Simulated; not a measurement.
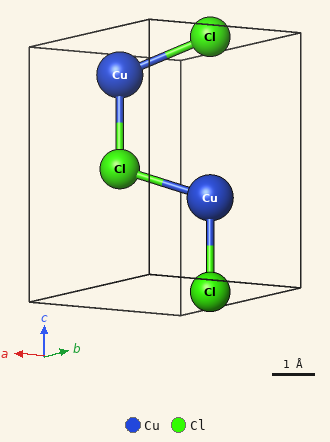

The input geometry (ball-and-stick view of the cell of the calculation, seen at an oblique angle).

Single-point calculation, with input and output: CuCl

System: CuCl (4 atoms in the cell).
Method: DFT PBE, scalar-relativistic, plane waves, PAW, no spin polarisation.

The structure derives from a Materials Project entry. It belongs to a series of runs on one base structure; here: band edges sought over the zone.

**Input file**
```yaml
crystal:
  lattice:
    - [3.8181981118, 0.0, 0.0]
    - [-1.9090990559, 3.3066565615, 0.0]
    - [0.0, 0.0, 6.3235559206]
  atoms:
    - { symbol: Cu, position: [0.6666666667, 0.3333333333, 0.8719499927] }
    - { symbol: Cu, position: [0.3333333333, 0.6666666667, 0.3719499927] }
    - { symbol: Cl, position: [0.6666666667, 0.3333333333, 0.5030500073] }
    - { symbol: Cl, position: [0.3333333333, 0.6666666667, 0.0030500073] }
basis:
  ecutwfc: 420
kpoints:
  mp_grid: { grid: [12, 12, 6] }
  band_path: { path: [VBM, CBM], npoints: 2 }
hamiltonian:
  xc: pbe
scf:
  occupations: { method: gaussian, width: 0.02 }
output:
  forces: true
  stress: true
  eigenvalues: true
checkpoint:
  read: start.run
  write: ck
  compress: false
  write_wavefunctions: false
  write_every: 100000
```

Machine: 1 thread of AMD EPYC (Zen 5), 176 GiB of memory available, shared host.

Launched with:
```bash
dft run input.yaml --threads 1 --pin off --max-ram 2560MiB --backend cpu --events-out ev --progress --plain --runs-dir out
```

**Output**
```
Engine: dft, x86_64-unknown-linux-gnu
Pseudopotentials: kind: paw
Pseudopotential: Cu, paw, valence charge 19, recommended cutoff 420 eV (normal), Cu.paw
Pseudopotential: Cl, paw, valence charge 7, recommended cutoff 420 eV (normal), Cl.paw
Functional definition: PBE
  parameter kappa = 0.804
  parameter beta = 0.06672455060314922
  exchange = pbe_x(kappa = kappa, mu = beta*pi^2/3)
  correlation = pbe_c(beta = beta)
Crystal: 4 atoms, lattice volume = 79.838 Å³
Basis set: ecut = 420 eV, 1581 PW (Γ), exchange–correlation on 54×54×90 points (8 copies of the dense FFT grid, shifted against one another)
Bands: 32, of which v1, the nominal top of the filled ones, is band 26 counted from 1 (25 counted from 0)
Symmetry: 12 space group operations
Space group: P63mc (ITA 186), of the structure as read, at distance tolerance 4.3e-5 Å
k-points: 76 of 864 (time reversal used)
Non-local potential: Cu, projectors of the file, l = 0: 3, l = 1: 2, l = 2: 3, l = 3: 1
Non-local potential: Cl, projectors of the file, l = 0: 2, l = 1: 2, l = 2: 2
PAW form: soft (Blöchl's): semilocal exchange-correlation on the pseudo side does not see the compensation charge
PAW one-centre angular grid: Cu, 590 points (default); XC on 64 Gauss nodes
PAW one-centre angular grid: Cl, 110 points (default); XC on 64 Gauss nodes
Initial density: read from a saved state, or passed on in memory by an earlier SCF of this step, an earlier step, the calling program or the single point that the run made first
Stability of the state it starts from, as read at its close in the unpolarized treatment: not read negative (Ritz values of 1 − χ₀K, real part plus size of imaginary part, from 0.94 to 2.9, by its mixing steps under the symmetry group of the SCF that read it)
Initial wavefunctions: pseudopotential atomic-orbital guess
Functional: x = pbe(κ = 0.804, μ = 0.2195149727645171), c = pbe(β = 0.06672455060314922)
iter 1 solved again at ethr=2.36e-7 eV; its pass at ethr=3.10e-3 eV (dr2=1.23e-4 eV) is discarded
SCF iter   1: F=—  HF=-15410.856463 eV  |F-HF|=—  |Δ(HF+E_count)|=         —  Δρ=9.85e-7  dr2=6.89e-10  ethr=2.36e-7  ⟨swp⟩=3.0  Hψ=16257  notcnv=0
eigensolver tolerance schedule: the retry pair's looser diagonalisation over-reported the residual by 178483.54 of it (diagonalisation noise at an unbounded share of the residual, at the tolerance the schedule requests for it); recorded, not acted on — ethr = c·dr2/N_el stays at c = 1.0e-1
preconditioner: auto → Resta (q_TF=auto, 2.540 Å⁻¹)  ε∞=7.7  [insulator: Δε(μ)=0.559 eV  Ē_g=9.616 eV  σ=0.020 eV  W_gap=1.00  n_scr=22 (ndim 8)  ℏωp=24.9 eV  f_vac=0.144  D(μ)=0.00/eV (n_scr^D=0)  ε∞_Penn≈7.7]
SCF iter   2: F=—  HF=-15410.856449 eV  |F-HF|=—  |Δ(HF+E_count)|=   1.34e-5  Δρ=1.67e-6  dr2=1.44e-9  ethr=1.33e-12  ⟨swp⟩=5.6  Hψ=10098  notcnv=0
SCF iter   3: F=-15410.856449 eV  HF=-15410.856449 eV  |F-HF|=1.93e-10  |Δ(HF+E_count)|=  3.37e-10  Δρ=5.48e-7  dr2=2.10e-10  ethr=1.33e-12  ⟨swp⟩=1.0  Hψ=5931  notcnv=0
SCF 1 converged in 3 iterations: F = -15410.856449 eV  dr2 = 2.10e-10
  greatest PAW one-centre occupation: 1.000 electrons in one spin orbital (limit 2), on the Cu atom at site 1 (counted from 0), in its partial waves of l = 0
NSCF: frozen V_eff on 28 k-points
NSCF: frozen V_eff on 28 k-points
NSCF: frozen V_eff on 2 k-points
NSCF: frozen V_eff on 3 k-points
NSCF: frozen V_eff on 3 k-points
NSCF: frozen V_eff on 3 k-points
NSCF: frozen V_eff on 3 k-points
NSCF: frozen V_eff on 3 k-points
NSCF: frozen V_eff on 3 k-points
SCF converged after 3 iterations
Free energy (F): -15410.856449 eV
Harris-Foulkes:  -15410.856449 eV  (|F-HF|=1.93e-10)
Internal energy: -15410.856449 eV  (E = F + TS)
E sigma→0 (E₀):  -15410.856449 eV
Fermi energy:    7.558358 eV
--- Per-component energies (eV) ---
  E_band       = -1041.249853
  E_kinetic    = 923.750734
  E_local      = -11771.698693  (includes V_loc(G=0)·N_el)
  E_nonlocal   = 873.694054
  E_hartree    = 5178.606026
  E_xc         = -387.707762
  E_vxc        = -467.726332  (∫ρ·V_xc dr)
  E_paw        = -4676.379120  (= ΣΔE_a)
  E_vpaw       = -956.483675  (= ΣTr[D̂ρ^β])
  E_aug_tail   = 0.000774  (compensation charges beyond the density's cutoff)
  E_ewald      = -5551.122462
  E_smearing   = -0.000000  (= −TS)
  E_closure    = -0.000000  (closes the sum)
  Σ components = -15410.856449   (vs F -15410.856449, Δ=0.00e0)
--- Forces (eV/Å), atoms counted from 1 ---
  atom   1  Cu    -0.00000000    -0.00000000    -0.00106938
  atom   2  Cu     0.00000000     0.00000000    -0.00106938
  atom   3  Cl     0.00000000     0.00000000     0.00106990
  atom   4  Cl     0.00000000    -0.00000000     0.00106990
  max |Σ_I F_I| component: 1.05e-6 eV/Å
--- Stress (GPa, compression-positive) ---
       -0.001217      -0.000000       0.000000
       -0.000000      -0.001217      -0.000000
       -0.000000       0.000000      -0.031716
  P = ⅓ Tr σ = -0.0114 GPa (-0.114 kbar)
--- Band table (eV; the first three rows and the last of 76) ---
  k-point 0: bands = ["-103.7656", "-103.7656", "-61.1976", "-61.1972", "-61.1934", "-61.1934", "-61.1933", "-61.1933", "-9.7290", "-9.2961", "0.6285", "2.3134", "2.4302", "2.4302", "2.4323", "2.4323", "5.7206", "5.7206", "5.9027", "5.9084", "5.9084", "6.7033", "6.7033", "7.2255", "7.2786", "7.2786", "7.8376", "10.0967", "13.9748", "13.9804", "13.9804", "14.0841"]
  k-point 1: bands = ["-103.7656", "-103.7655", "-61.1976", "-61.1972", "-61.1934", "-61.1934", "-61.1933", "-61.1933", "-9.7019", "-9.3271", "0.7207", "2.1671", "2.4293", "2.4293", "2.4311", "2.4311", "5.7370", "5.7370", "5.9017", "5.9017", "5.9750", "6.7348", "6.7348", "7.0180", "7.2348", "7.2348", "8.2124", "10.0672", "13.7480", "13.8513", "14.0020", "14.0020"]
  k-point 2: bands = ["-103.7655", "-103.7655", "-61.1975", "-61.1973", "-61.1933", "-61.1933", "-61.1933", "-61.1933", "-9.6265", "-9.4104", "0.9825", "1.8040", "2.4275", "2.4275", "2.4286", "2.4286", "5.7799", "5.7799", "5.8772", "5.8772", "6.1709", "6.7264", "6.8277", "6.8277", "7.1183", "7.1183", "8.8923", "9.9247", "13.3304", "13.3889", "14.0926", "14.0926"]
  k-point 75: bands = ["-103.7655", "-103.7655", "-61.1974", "-61.1974", "-61.1936", "-61.1936", "-61.1936", "-61.1936", "-9.1752", "-9.1752", "0.9892", "0.9892", "1.6431", "1.6431", "2.4209", "2.4209", "5.6836", "5.6836", "5.8897", "5.8897", "6.1178", "6.1178", "6.1797", "6.1797", "6.5003", "6.5003", "11.6267", "11.6267", "12.8740", "12.8740", "13.4337", "13.4337"]
```

**Key numbers**

| quantity | value |
| --- | --- |
| outcome | converged |
| space group (tolerance 0.01 Å) | P6₃mc (186) |
| electrons treated | 52 |
| free energy | −15410.8564 eV |
| Fermi energy | 7.558 eV |
| gap on the k-point mesh | 0.56 eV |
| gap on the band path | 0.56 eV |
| pressure | −0.01 GPa |
| largest force (length of the vector) | 0.001 eV/Å |
| wall time | 8.6 s |
| peak memory | 0.44 GiB |
